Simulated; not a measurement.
# The (100) face of rock-salt TiC (20-atom slab): surface electronic structure, part 2 of 2

Wanted: the bands by layer, the work function or ionisation potential, and valence spectra of the (100) face of rock-salt TiC (20-atom slab).

From the literature, measured:
- Work function, TiC(100) with Ti and C termination: 4.1 eV (quoted literature experimental value). Quoted in “Microstructure, Corrosion and Mechanical Properties of TiC Particles/Al-5Mg Composite Fillers for Tungsten Arc Welding of 5083 Aluminum Alloy”, 2019, pmc:6766326.

DFT, PBEsol, plane-wave PAW, scalar-relativistic; PAW set soft_1.

So far, work function, upper face (eV): step 2 (relaxation) 4.59.

**3. Bands by layer**

This is the main run. States are solved along the surface zone's path and weighed by where they lie along the normal, since photoemission sees the top layers.

input.yaml

```yaml
crystal:
  lattice:
    - [3.0537113452, 0.0, 0.0]
    - [-3.0537113452, 3.0537113452, 0.0]
    - [0.0, 0.0, 32.4337]
  atoms:
    - { symbol: C, position: [1.0, 0.5, 0.7988456683] }
    - { symbol: Ti, position: [1.0, 1.0, 0.7954808562] }
    - { symbol: C, position: [1.0, 1.0, 0.7321080449] }
    - { symbol: Ti, position: [1.0, 0.5, 0.7312355126] }
    - { symbol: C, position: [1.0, 0.5, 0.6661246004] }
    - { symbol: Ti, position: [1.0, 1.0, 0.6656142462] }
    - { symbol: C, position: [1.0, 1.0, 0.599863722] }
    - { symbol: Ti, position: [1.0, 0.5, 0.599863722] }
    - { symbol: C, position: [1.0, 0.5, 0.533287907] }
    - { symbol: Ti, position: [1.0, 1.0, 0.533287907] }
    - { symbol: C, position: [1.0, 1.0, 0.466712093] }
    - { symbol: Ti, position: [1.0, 0.5, 0.466712093] }
    - { symbol: C, position: [1.0, 0.5, 0.400136278] }
    - { symbol: Ti, position: [1.0, 1.0, 0.400136278] }
    - { symbol: C, position: [1.0, 1.0, 0.3338753996] }
    - { symbol: Ti, position: [1.0, 0.5, 0.3343857538] }
    - { symbol: Ti, position: [1.0, 1.0, 0.2687644874] }
    - { symbol: C, position: [1.0, 0.5, 0.2678919551] }
    - { symbol: C, position: [1.0, 1.0, 0.2011543317] }
    - { symbol: Ti, position: [1.0, 0.5, 0.2045191438] }
kpoints:
  mp_grid: { grid: [18, 18, 1] }
scf:
  occupations: { method: fermi_dirac, width: 0.05 }
  n_extra_bands: 16
hamiltonian:
  xc: pbesol
  pseudopotentials: { kind: paw, paw: { folder: soft_1 }, xc_functional: pbe }
output:
  forces: true
  write_potential: true
  volumetric_format: []
  dos:
    projected:
      site_lists:
        layer_1: [0, 1]
        layer_2: [2, 3]
        layer_3: [5, 4]
        middle: [8, 9, 10, 11]
        other_layers: [6, 7, 12, 13, 14, 15, 16, 17, 18, 19]
    de: 0.05
    e_range: [-30, 12]
    method: { smearing: { sigma: 0.15, scheme: gaussian } }
  eigenstates:
    kpoints:
      - [0.5, 0.0, 0.0]
      - [0.45, 0.0, 0.0]
      - [0.4, 0.0, 0.0]
      - [0.35, 0.0, 0.0]
      - [0.3, 0.0, 0.0]
      - [0.25, 0.0, 0.0]
      # [... 22 more points ...]
      - [0.07142857, 0.07142857, 0.0]
      - [0.03571429, 0.03571429, 0.0]
    e_range: [-8.0, 4.0]
    unfold:
      supercell_matrix: [[1, 0, 0], [0, 1, 0], [0, 0, 1]]
      layers:
        axis: 3
        edges: [0.080775, 0.301575, 0.399832, 0.600168, 0.698678, 0.922173]
```

Launch:

```
dft run input.yaml --threads 4 --pin off --max-ram 11264MiB --backend cpu --events-out ev --progress --plain --runs-dir out
```

Numbers of over 12 decimals in the logs are rounded to 6 here.

Log:

```text
[...]
Crystal: 20 atoms, lattice volume = 302.449 Å³
Basis set: ecut = 420 eV, 5869 PW (Γ), exchange–correlation on 48×60×450 points (8 copies of the dense FFT grid, shifted against one another)
Bands: 96, of which v1, the nominal top of the filled ones, is band 80 counted from 1 (79 counted from 0)
Symmetry: 16 space group operations
[...]
k-points: 55 of 324
[...]
SCF iter   1: F=—  HF=-27245.677266 eV  |F-HF|=—  |Δ(HF+E_count)|=         —  Δρ=1.59e-1  dr2=1.09e2  ethr=3.10e-3  ⟨swp⟩=7.0  Hψ=25158  notcnv=0  defer=33
[...]
SCF iter  14: F=-27222.000222 eV  HF=-27222.000222 eV  |F-HF|=4.14e-8  |Δ(HF+E_count)|=   1.36e-7  Δρ=3.12e-6  dr2=4.83e-8  ethr=6.25e-11  ⟨swp⟩=8.9  Hψ=39375  notcnv=0
SCF 1 converged in 14 iterations: F = -27222.000222 eV  dr2 = 4.83e-8
[...]
NSCF: frozen V_eff on 30 k-points
[...]
SCF converged after 14 iterations
Free energy (F): -27222.000222 eV
[...]
Internal energy: -27221.980099 eV  (E = F + TS)
E sigma→0 (E₀):  -27221.990161 eV
Entropy (-TS):   -0.020123 eV (-1.006 meV/atom)
Fermi energy:    8.205430 eV
[...]
--- Forces (eV/Å), atoms counted from 1 ---
  atom   1  C     -0.00000000     0.00000000    -0.01138827
  atom   2  Ti     0.00000000     0.00000000     0.00751057
  atom   3  C      0.00000000     0.00000000     0.00537074
  atom   4  Ti     0.00000000     0.00000000    -0.00196513
  atom   5  C     -0.00000000     0.00000000     0.01673981
  atom   6  Ti     0.00000000     0.00000000    -0.01122520
  atom   7  C      0.00000000     0.00000000    -0.06836398
  atom   8  Ti     0.00000000     0.00000000    -0.21120881
  atom   9  C      0.00000000     0.00000000     0.02939205
  atom  10  Ti     0.00000000     0.00000000    -0.03870256
  atom  11  C      0.00000000     0.00000000    -0.02939205
  atom  12  Ti     0.00000000     0.00000000     0.03870256
  atom  13  C     -0.00000000     0.00000000     0.06836398
  atom  14  Ti     0.00000000     0.00000000     0.21120881
  atom  15  C      0.00000000     0.00000000    -0.01673981
  atom  16  Ti     0.00000000     0.00000000     0.01122520
  atom  17  Ti     0.00000000     0.00000000     0.00196513
  atom  18  C     -0.00000000     0.00000000    -0.00537074
  atom  19  C      0.00000000     0.00000000     0.01138827
  atom  20  Ti     0.00000000     0.00000000    -0.00751057
  max |Σ_I F_I| component: 6.07e-17 eV/Å
--- Band table (eV; the first three rows and the last of 55) ---
  k-point 0: bands = [... 76 lower, 8.1134, 8.2484, 8.2680, 8.2680, 8.5468, 8.5468, 8.5658, 8.6354, ... 12 higher]
  k-point 1: bands = [... 76 lower, 8.1754, 8.2405, 8.2486, 8.3871, 8.4119, 8.4354, 8.5124, 8.7249, ... 12 higher]
  k-point 2: bands = [... 76 lower, 8.0824, 8.0852, 8.4037, 8.4979, 8.5028, 8.5284, 8.5425, 8.6288, ... 12 higher]
  k-point 54: bands = [... 76 lower, 7.4621, 7.4621, 7.6659, 7.6659, 8.5783, 8.5783, 8.6321, 8.6321, ... 12 higher]
```

Wall time 79 s (4 threads of Arm Neoverse V2, shared host); peak memory 1.8 GiB.

Reading the cycles: dr2 is the Hartree energy of the density residual (eV), the measure of convergence; HF is the Harris–Foulkes estimate of the energy, which meets the free energy F at convergence.

This step gave:

```
free energy                                    : -27222.0002 eV
energy at zero smearing                        : -27221.9902 eV
smearing term TS                               : 0.02012 eV
Fermi energy                                   : 8.205 eV
zero of energy                                 : Fermi level
share of occupied states in no projected shell : 0.0066 of the occupied states in the window
DOS at the Fermi level                         : 2.540 states/eV/cell
```

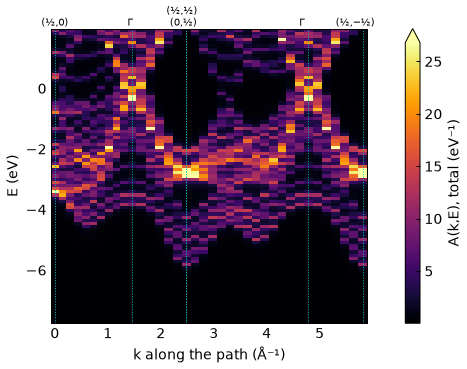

A(k,E), total over k along the path and E. Zero: Fermi level.

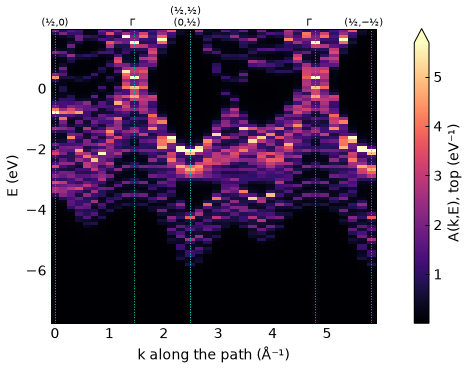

A(k,E), top over k along the path and E. Zero: Fermi level.

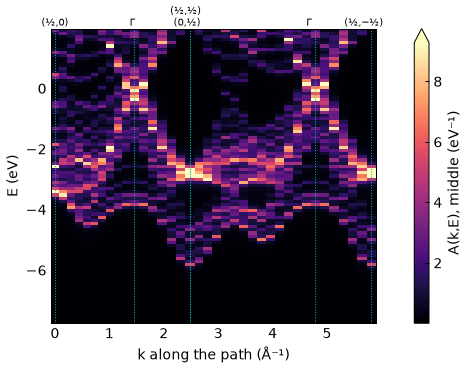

A(k,E), middle over k along the path and E. Zero: Fermi level.

Peaks of A(k,E) at the labelled points: for each region the eleven nearest the zero at most, each over 6 % of that point's highest, and the highest may be left out; weight and spread sum the levels within three half widths or 0.3 eV, so near peaks share levels. Peaks of the spectral function, the first 40 of 126 rows:

| point | weight on | E (eV) | A (1/eV) | weight near the peak | rms spread of levels (eV) |
| --- | --- | --- | --- | --- | --- |
| (½,0) | total | -2.56 | 25.3 | 6 | 0.139 |
| (½,0) | total | -2.18 | 16.24 | 4 | 0.052 |
| (½,0) | total | -2.08 | 16.29 | 6 | 0.142 |
| (½,0) | total | -1.84 | 13.9 | 4 | 0.117 |
| (½,0) | total | -1.34 | 13.17 | 2 | 0 |
| (½,0) | total | -0.76 | 22.25 | 6 | 0.108 |
| (½,0) | total | -0.54 | 14.19 | 6 | 0.108 |
| (½,0) | total | 0.4 | 19.96 | 4 | 0.027 |
| (½,0) | total | 1.18 | 12.92 | 2 | 0 |
| (½,0) | total | 1.9 | 12.86 | 2 | 0 |
| (½,0) | top | -2.54 | 3.964 | 0.619 | 0.009 |
| (½,0) | top | -2.18 | 3.569 | 0.842 | 0.051 |
| (½,0) | top | -2.08 | 3.177 | 1.098 | 0.131 |
| (½,0) | top | -1.84 | 1.883 | 0.639 | 0.115 |
| (½,0) | top | -1.34 | 3.029 | 0.458 | 0 |
| (½,0) | top | -0.76 | 9.423 | 2.038 | 0.082 |
| (½,0) | top | -0.54 | 2.495 | 2.038 | 0.082 |
| (½,0) | top | 0.38 | 5.176 | 0.902 | 0.021 |
| (½,0) | top | 1.18 | 2.193 | 0.338 | 0 |
| (½,0) | top | 1.9 | 2.589 | 0.403 | 0 |
| (½,0) | middle | -2.56 | 10.15 | 2.184 | 0.128 |
| (½,0) | middle | -2.18 | 3.218 | 0.715 | 0.052 |
| (½,0) | middle | -2.08 | 3.038 | 1.595 | 0.148 |
| (½,0) | middle | -1.84 | 5.839 | 1.215 | 0.105 |
| (½,0) | middle | -1.34 | 3.741 | 0.572 | 0 |
| (½,0) | middle | -0.76 | 1.16 | 1.072 | 0.079 |
| (½,0) | middle | -0.54 | 5.996 | 1.072 | 0.079 |
| (½,0) | middle | 0.42 | 7.218 | 1.22 | 0.018 |
| (½,0) | middle | 1.18 | 3.753 | 0.58 | 0 |
| (½,0) | middle | 1.9 | 3.83 | 0.596 | 0 |
| Γ | total | -1.42 | 9.098 | 4 | 0.134 |
| Γ | total | -1.32 | 8.56 | 4 | 0.192 |
| Γ | total | -1.04 | 7.425 | 2 | 0.144 |
| Γ | total | -0.66 | 11.32 | 6 | 0.131 |
| Γ | total | -0.38 | 33.72 | 14 | 0.146 |
| Γ | total | -0.3 | 36.36 | 13 | 0.115 |
| Γ | total | -0.1 | 28.15 | 16 | 0.163 |
| Γ | total | 0.06 | 22.51 | 9 | 0.173 |
| Γ | total | 0.36 | 21.83 | 9 | 0.2 |
| Γ | total | 0.6 | 21.72 | 8 | 0.136 |

The DOS has structure finer than the step of the table below, so its rows give means over 1 eV, whole bins alone (the curve runs from -14.2 to 1.62 eV). Peaks (eV: height): total -9.5: 15.7, -2.5: 25.1; C 2p -2.5: 12.9; Ti 3d -9.5: 3.41, -2.5: 11.5; C 2s -9.5: 10.7; Ti 4s -9.9: 1.37, -4.2: 0.759.

* holds the states left over by the projection beside any projected weight of its own. DOS against E, zero at the Fermi level; means over each step; values in states/eV/cell:

| E (eV) | total | C 2p | Ti 3d | C 2s | Ti 4s | Ti 4p* |
| --- | --- | --- | --- | --- | --- | --- |
| -13 | 0.00250 | 0 | 0 | 8.6e-4 | 0.00163 | 8.4e-6 |
| -12 | 0.766 | 0.0141 | 0.00327 | 0.293 | 0.445 | 0.0109 |
| -11 | 2.31 | 0.0933 | 0.0764 | 1.10 | 0.985 | 0.0626 |
| -10 | 8.55 | 0.224 | 1.63 | 5.29 | 1.21 | 0.203 |
| -9 | 8.03 | 0.110 | 1.50 | 5.80 | 0.387 | 0.222 |
| -8 | 0.339 | 0.00591 | 0.0273 | 0.281 | 0.0124 | 0.0120 |
| -7 | 0 | 0 | 0 | 0 | 0 | 0 |
| -6 | 0.367 | 0.191 | 0.117 | 0.00894 | 0.0483 | 0.00192 |
| -5 | 4.05 | 2.16 | 1.31 | 0.136 | 0.400 | 0.0478 |
| -4 | 9.86 | 5.86 | 2.87 | 0.251 | 0.646 | 0.241 |
| -3 | 16.7 | 9.18 | 6.68 | 0.213 | 0.166 | 0.449 |
| -2 | 18.9 | 9.57 | 8.80 | 0.153 | 0.126 | 0.290 |
| -1 | 8.49 | 4.43 | 3.82 | 0.0580 | 0.0433 | 0.143 |
| 0 | 3.33 | 1.45 | 1.79 | 0.0137 | 0.0103 | 0.0622 |
| 1 | 6.38 | 1.38 | 4.81 | 0.0491 | 0.0443 | 0.102 |

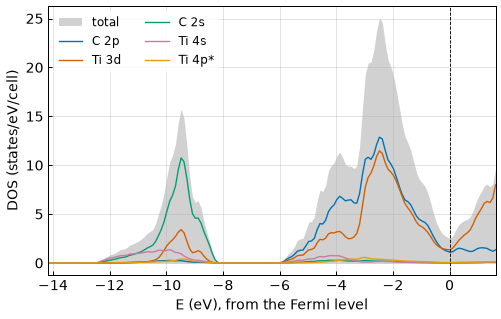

DOS, plotted against E.

This run's widths, added to any smearing of the DOS itself: Gaussian 0.3 eV, Lorentzian 0.2 eV plus 0.08 an eV of depth. Intensity against binding energy, zero at the Fermi level; values in % of the maximum within 13 eV:

| binding energy (eV) | 21.2 eV | 150 eV | 1486.7 eV | 5950 eV | 8047.8 eV |
| --- | --- | --- | --- | --- | --- |
| -1 | 2.02 | 2.14 | 1.06 | 0.712 | 0.712 |
| 0 | 11.4 | 12.9 | 4.34 | 1.65 | 1.53 |
| 1 | 49.0 | 51.7 | 16.0 | 5.41 | 4.93 |
| 2 | 92.5 | 96.4 | 32.0 | 11.5 | 10.6 |
| 3 | 76.0 | 67.2 | 27.6 | 13.6 | 13.2 |
| 4 | 46.1 | 36.4 | 22.2 | 23.2 | 25.1 |
| 5 | 19.2 | 16.6 | 12.8 | 15.1 | 16.4 |
| 6 | 5.05 | 5.40 | 5.86 | 6.38 | 6.70 |
| 7 | 2.64 | 4.76 | 7.54 | 7.50 | 7.56 |
| 8 | 4.34 | 12.5 | 22.4 | 21.3 | 21.1 |
| 9 | 13.4 | 42.2 | 82.0 | 78.2 | 77.3 |
| 10 | 12.2 | 35.5 | 81.2 | 87.4 | 88.8 |
| 11 | 4.23 | 12.7 | 35.5 | 46.0 | 48.6 |
| 12 | - | 5.00 | 15.2 | 21.4 | 22.9 |
| 13 | - | 2.12 | 5.59 | 7.30 | 7.74 |
| 14 | - | 1.20 | 2.82 | 3.45 | 3.62 |

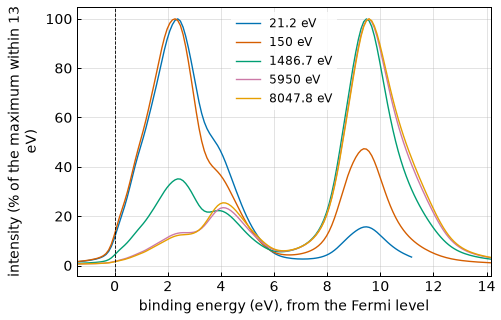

Intensity against binding energy.

Maxima picked by a test of local sharpness, so broad peaks and shoulders can be missing; peaks within 0.45 eV of a curve's cut are left out. Valence peaks, by row:

| photon energy (eV) | binding energy (eV) | height (% of the maximum within 13 eV) | main shell | its share (%) |
| --- | --- | --- | --- | --- |
| 21.2 | 9.45 | 15.69 | C 2s | 60.17 |
| 21.2 | 2.35 | 100 | C 2p | 71.16 |
| 150 | 9.4 | 47.4 | C 2s | 68.81 |
| 150 | 2.25 | 100 | Ti 3d | 83.57 |
| 1487 | 9.5 | 100 | C 2s | 86.17 |
| 1487 | 3.9 | 22.28 | Ti 3d | 38.59 |
| 1487 | 2.4 | 35.16 | Ti 3d | 73.28 |
| 5950 | 9.55 | 100 | C 2s | 76.63 |
| 5950 | 4.1 | 23.47 | Ti 4s | 74.22 |
| 8048 | 9.55 | 100 | C 2s | 73.46 |
| 8048 | 4.1 | 25.45 | Ti 4s | 79.06 |

The planar mean, electrostatic potential oscillates, so the rows of the table below give means over windows of 2.16 Å about each position, cut where the curve ends. Its maxima inside the range that stand out by 2 % of the span (Å: eV): 7.6: -0.755, 9.8: -0.593, 12.0: -0.672, 14.1: -0.538, 16.3: -0.554, 18.3: -0.538, 20.5: -0.672, 22.6: -0.593, 24.8: -0.755. Its minima: 6.6: -17.2, 8.6: -17.9, 10.8: -18.0, 13.0: -18.1, 15.1: -18.1, 17.3: -18.1, 19.5: -18.1, 21.6: -18.0, 23.8: -17.9, 25.8: -17.2.

From the Fermi level. The planar mean, electrostatic potential by z; means over each step:

| z (Å) | planar mean, electrostatic potential (eV) |
| --- | --- |
| 1.08 | 4.59 |
| 3.24 | 4.57 |
| 5.40 | -1.18 |
| 7.56 | -9.18 |
| 9.72 | -9.22 |
| 11.88 | -9.20 |
| 14.04 | -9.00 |
| 16.20 | -9.00 |
| 18.36 | -9.00 |
| 20.52 | -9.20 |
| 22.68 | -9.22 |
| 24.84 | -9.19 |
| 27.00 | -1.52 |
| 29.16 | 4.57 |
| 31.32 | 4.59 |

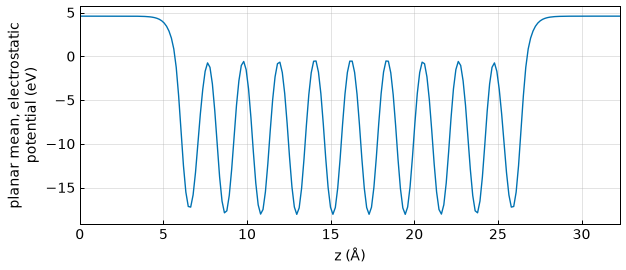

Planar mean, electrostatic potential against z.

Shapes are the site's partial DOS without matrix elements, which overweights lines from ligand s bands. Intensity against emission energy less the core level's binding energy, zero at the Fermi level; read off at these points; values in % of the unpolarised maximum:

| emission energy less the core level's binding energy (eV) | C K | C K, E along x | C K, E along y | C K, E along z | Ti L-alpha |
| --- | --- | --- | --- | --- | --- |
| -14.0 | 0.168 | 0.169 | 0.169 | 0.166 | 0.452 |
| -13.0 | 0.239 | 0.239 | 0.239 | 0.238 | 0.694 |
| -12.0 | 0.452 | 0.448 | 0.448 | 0.459 | 1.30 |
| -11.0 | 1.04 | 1.03 | 1.03 | 1.05 | 3.53 |
| -10.0 | 1.80 | 1.80 | 1.80 | 1.79 | 13.0 |
| -9.0 | 1.39 | 1.39 | 1.39 | 1.38 | 12.8 |
| -8.0 | 0.950 | 0.962 | 0.962 | 0.925 | 3.77 |
| -7.0 | 1.39 | 1.41 | 1.41 | 1.33 | 2.37 |
| -6.0 | 4.21 | 4.32 | 4.32 | 4.01 | 4.37 |
| -5.0 | 20.0 | 20.7 | 20.7 | 18.6 | 15.6 |
| -4.0 | 51.2 | 52.8 | 52.8 | 48.1 | 32.7 |
| -3.0 | 80.7 | 82.2 | 82.2 | 77.8 | 69.3 |
| -2.5 | 99.4 | 98.5 | 98.5 | 101 | 98.5 |
| -2.4 | 99.6 | 97.7 | 97.7 | 103 | 99.8 |
| -2.0 | 85.4 | 81.0 | 81.0 | 94.3 | 90.7 |
| -1.0 | 43.2 | 43.4 | 43.4 | 42.6 | 45.1 |
| 0.0 | 8.83 | 8.46 | 8.46 | 7.76 | 12.0 |
| 1.0 | 1.23 | 1.22 | 1.22 | 1.24 | 2.00 |

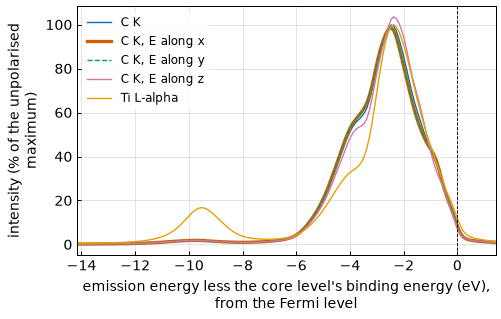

Intensity, plotted against emission energy less the core level's binding energy.

Shapes are the site's partial DOS without matrix elements, which overweights lines from ligand s bands. Emission peaks, by row:

| line | energy (eV) | height (%) |
| --- | --- | --- |
| C K | -2.45 | 100 |
| C K, E along x | -2.5 | 98.7 |
| C K, E along y | -2.5 | 98.7 |
| C K, E along z | -2.35 | 103.6 |
| Ti L-alpha | -9.5 | 16.72 |
| Ti L-alpha | -2.4 | 100 |

The spectra weight each projected shell by its atomic cross section (Dirac–Hartree–Slater) and angular factor, for linear light with the analyser at 0° from the polarisation. Broadening, on top of any smearing of the DOS itself: a Gaussian of 0.3 eV and a Lorentzian of 0.2 eV plus 0.08 times the binding energy (full widths), Fermi edge at 300 K. Each atom is damped by exp[−depth/(λ cos θ)], θ = 0° from the normal, λ from the universal curve. Curves are cut 10 eV under the photon energy, above any shell that the free atom's threshold puts out of reach, or at the lower edge of the window: 11.2 eV at 21.2 eV, 14.2 eV at 150 eV, 14.2 eV at 1486.7 eV, 14.2 eV at 5950 eV and 14.2 eV at 8047.8 eV. A star in tables and legends marks shells that hold the states left over by the projection (0.7 % of the filled ones), a stand-in for orbitals that the files don't project on. Dipole terms alone, which is rough above 3 keV; no background, satellites or final-state effects.

How the area divides among the shells (%):

| shell | 21.2 eV | 150 eV | 1486.7 eV | 5950 eV | 8047.8 eV |
| --- | --- | --- | --- | --- | --- |
| C 2s | 7.3 | 22.2 | 61.2 | 58.0 | 54.4 |
| C 2p | 66.3 | 11.4 | 2.1 | 0.4 | 0.3 |
| Ti 4s | 0.3 | 1.1 | 14.5 | 37.9 | 42.9 |
| Ti 3d | 26.0 | 65.0 | 21.0 | 3.0 | 1.9 |

Regions along c: top from 22.7 to 29.9 Å, middle from 13.0 to 19.5 Å.

States with weight above 0.08 nearest the zero at (½,0) of the zone, within the window kept, -5.8 to 1.9 eV (levels that the program groups as degenerate share a row):

| E (eV) | weight, total | weight, top | weight, middle |
| --- | --- | --- | --- |
| -2.08 | 2.00 | 0.38 | 0.34 |
| -1.84 | 2.00 | 0.26 | 0.88 |
| -1.35 | 2.00 | 0.46 | 0.57 |
| -0.79 | 2.00 | 0.87 | 0.08 |
| -0.74 | 2.00 | 0.87 | 0.07 |
| -0.54 | 2.00 | 0.30 | 0.92 |
| 0.37 | 2.00 | 0.72 | 0.16 |
| 0.43 | 2.00 | 0.18 | 1.06 |
| 1.18 | 2.00 | 0.34 | 0.58 |
| 1.90 | 2.00 | 0.40 | 0.60 |

States with weight above 0.08 nearest the zero at Γ of the zone, within the window kept, -5.8 to 1.9 eV (levels that the program groups as degenerate share a row):

| E (eV) | weight, total | weight, top | weight, middle |
| --- | --- | --- | --- |
| -0.39 | 2.00 | 0.06 | 0.97 |
| -0.32 | 1.00 | 0.16 | 0.30 |
| -0.30 | 2.00 | 0.45 | 0.36 |
| -0.27 | 2.00 | 0.13 | 0.26 |
| -0.12 | 2.00 | 0.59 | 0.55 |
| -0.09 | 2.00 | 0.09 | 1.22 |
| 0.04 | 1.00 | 0.19 | 0.29 |
| 0.06 | 2.00 | 0.58 | 0.59 |
| 0.34 | 2.00 | 0.56 | 0.35 |
| 0.36 | 1.00 | 0.24 | 0.43 |

States with weight above 0.08 nearest the zero at (0,½) of the zone, within the window kept, -5.8 to 1.9 eV (levels that the program groups as degenerate share a row):

| E (eV) | weight, total | weight, top | weight, middle |
| --- | --- | --- | --- |
| -2.92 | 2.00 | 0.11 | 1.02 |
| -2.90 | 2.00 | 0.07 | 1.15 |
| -2.85 | 2.00 | 0.28 | 0.34 |
| -2.81 | 2.00 | 0.14 | 0.59 |
| -2.74 | 2.00 | 0.10 | 1.09 |
| -2.73 | 2.00 | 0.43 | 0.59 |
| -2.63 | 2.00 | 0.21 | 1.06 |
| -2.62 | 2.00 | 0.74 | 0.18 |
| -2.10 | 2.00 | 0.97 | 0.00 |
| -2.09 | 2.00 | 0.96 | 0.01 |

States with weight above 0.08 nearest the zero at (½,½) of the zone, within the window kept, -5.8 to 1.9 eV (levels that the program groups as degenerate share a row):

| E (eV) | weight, total | weight, top | weight, middle |
| --- | --- | --- | --- |
| -2.92 | 2.00 | 0.11 | 1.02 |
| -2.90 | 2.00 | 0.07 | 1.15 |
| -2.85 | 2.00 | 0.28 | 0.34 |
| -2.81 | 2.00 | 0.14 | 0.59 |
| -2.74 | 2.00 | 0.10 | 1.09 |
| -2.73 | 2.00 | 0.43 | 0.59 |
| -2.63 | 2.00 | 0.21 | 1.06 |
| -2.62 | 2.00 | 0.74 | 0.18 |
| -2.10 | 2.00 | 0.97 | 0.00 |
| -2.09 | 2.00 | 0.96 | 0.01 |

The largest force component on a free atom is 0.017 eV/Å, so the atoms are at rest for these settings too. At the Fermi level the DOS is 2.54 states/eV a cell, and on the broadened curves Ti 3d holds 53 % of the total there.

**4. Results**

| Property | Result |
| --- | --- |
| work function | 4.59 eV |
| Ti 3d centre of the filled part above −10 eV, from the plotted curve, middle | -3.30 eV |
| Ti 3d centre of the filled part above −10 eV, from the plotted curve, layer 3 | -3.32 eV |
| Ti 3d centre of the filled part above −10 eV, from the plotted curve, layer 1 | -2.73 eV |

What this shows: The Fermi level of the (100) face of rock-salt TiC (20-atom slab) lies 4.59 eV below the vacuum. Only the strongest levels a point were stored, too few to count surface states. At 21.2 eV the valence spectrum has its highest listed peak within 10.8 eV at 2.4 eV (C 2p). At 1486.7 eV the valence spectrum has its highest listed peaks within 13 eV at 2.4 eV (Ti 3d) and 9.5 eV (C 2s). The shell named is the one with most of the intensity, cross sections included, not always the one with most states there. In the main run, from 1486.7 eV towards hard X-rays the Ti 4s share grows by 28 points, as its cross section falls more slowly with photon energy than those of the shells it gains on. No difference from the measured values is worked out, since they weren't matched one to one with these outputs.

[Logs are printed without paths, hosts, clocks, repeated set-up lines and the standing remarks that a program may print on its own settings, such as how far it seeks lower states.]

[Hosts, paths, dates, database ids (printed as entryN), source tags and the programs' standing remarks are cut or masked in the printed files.]

[Maps of the electrostatic potential energy from the program leave out the sawtooth potential of an applied field or a dipole correction, so their vacuum need not be flat; work functions include it.]
